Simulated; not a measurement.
# Band structure of SrAlGeH

SrAlGeH (space group P3m1, No. 156), with a = 4.190 Å and c = 4.757 Å. These bands were taken from an LDA calculation by the program (a plane-wave cutoff of 420 eV and 12 × 12 × 8 k-points). Dots are the computed points. Zero is the top of the valence band.

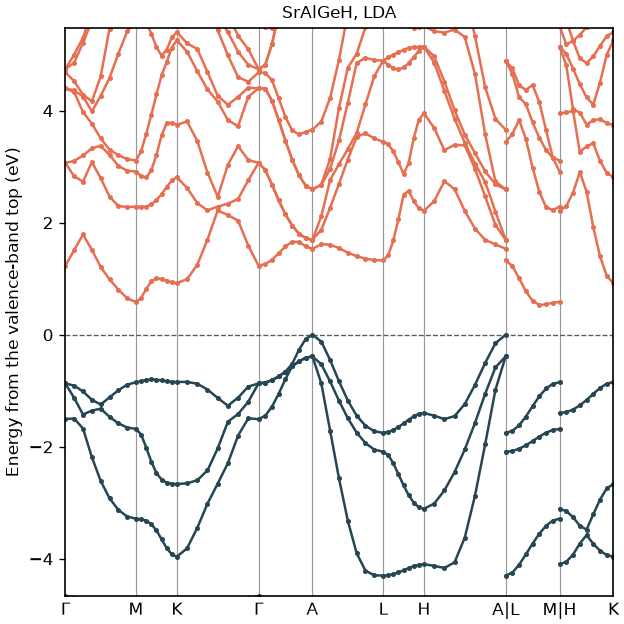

Along this path the valence-band top lies at A and the conduction-band bottom between M and L (about 38 % of the way from M). The gap between them is 0.53 eV and indirect; the smallest vertical gap is 1.43 eV, at M. The uppermost set of filled bands, three in number, spans 4.3 eV on these lines. LDA as a rule gives too small a gap, so the measured one is probably larger. The run leaves out spin–orbit coupling, which splits some of these bands by up to a few tenths of an eV. The run says nothing on whether this crystal structure is the stable one.

| point | highest filled (eV) | lowest empty (eV) | difference (eV) |
| --- | --- | --- | --- |
| Γ | −0.87 | 1.23 | 2.10 |
| M | −0.85 | 0.58 | 1.43 |
| K | −0.84 | 0.92 | 1.76 |
| A | 0.00 | 1.53 | 1.53 |
| L | −1.75 | 1.33 | 3.08 |
| H | −1.40 | 2.21 | 3.61 |

Measured cost of the runs behind these results (LDA, SrAlGeH, 4 atoms, k-mesh 12×12×8, cutoff 420 eV), all on 2 threads of Intel Xeon Platinum 8488C (Sapphire Rapids), shared host:

| run | dense mesh | wall time |
| --- | --- | --- |
| cell relaxation | – | 25 s |
| SCF, dense-mesh levels and bands, from a saved state | 18×18×12 | 22 s |
